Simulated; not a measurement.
# Band structure of ZrSe₂

ZrSe₂ in the trigonal space group P3̄m1, a = 3.798 Å and c = 6.192 Å. These bands were calculated with the PBE functional (a plane-wave cutoff of 420 eV and 6 × 6 × 3 k-points). Dots are the computed points. Zero is the top of the valence band.

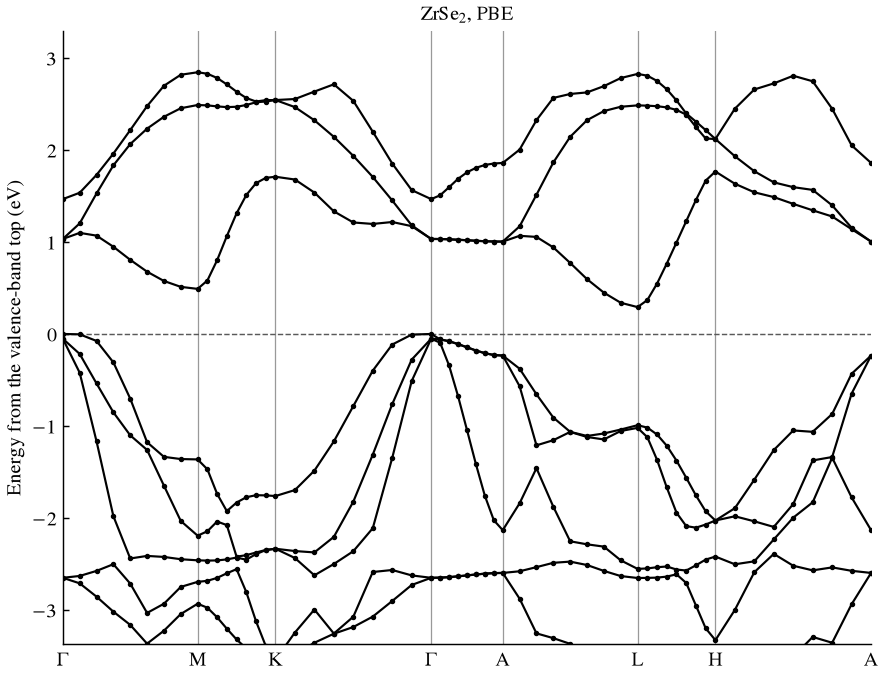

On the lines shown, the highest filled state is at Γ, the lowest empty one at L. That makes an indirect gap of 0.29 eV. Vertical transitions start at 1.03 eV, at Γ. Gaps from PBE tend to fall short of measured ones, often by a third or more. The run leaves out spin–orbit coupling, which splits some of these bands by up to a few tenths of an eV.

| point | highest filled (eV) | lowest empty (eV) | difference (eV) |
| --- | --- | --- | --- |
| Γ | 0.00 | 1.03 | 1.03 |
| M | −1.36 | 0.49 | 1.85 |
| K | −1.76 | 1.71 | 3.47 |
| A | −0.23 | 1.00 | 1.24 |
| L | −0.99 | 0.29 | 1.28 |
| H | −2.03 | 1.77 | 3.79 |

What the underlying runs cost (PBE, ZrSe2, 3 atoms, k-mesh 6×6×3, cutoff 420 eV), all on 4 threads of Arm Neoverse V1, shared host:

| run | dense mesh | wall time |
| --- | --- | --- |
| SCF | – | 0.88 s |
| SCF, dense-mesh levels and bands, from a saved state | 18×18×8 | 6.5 s |
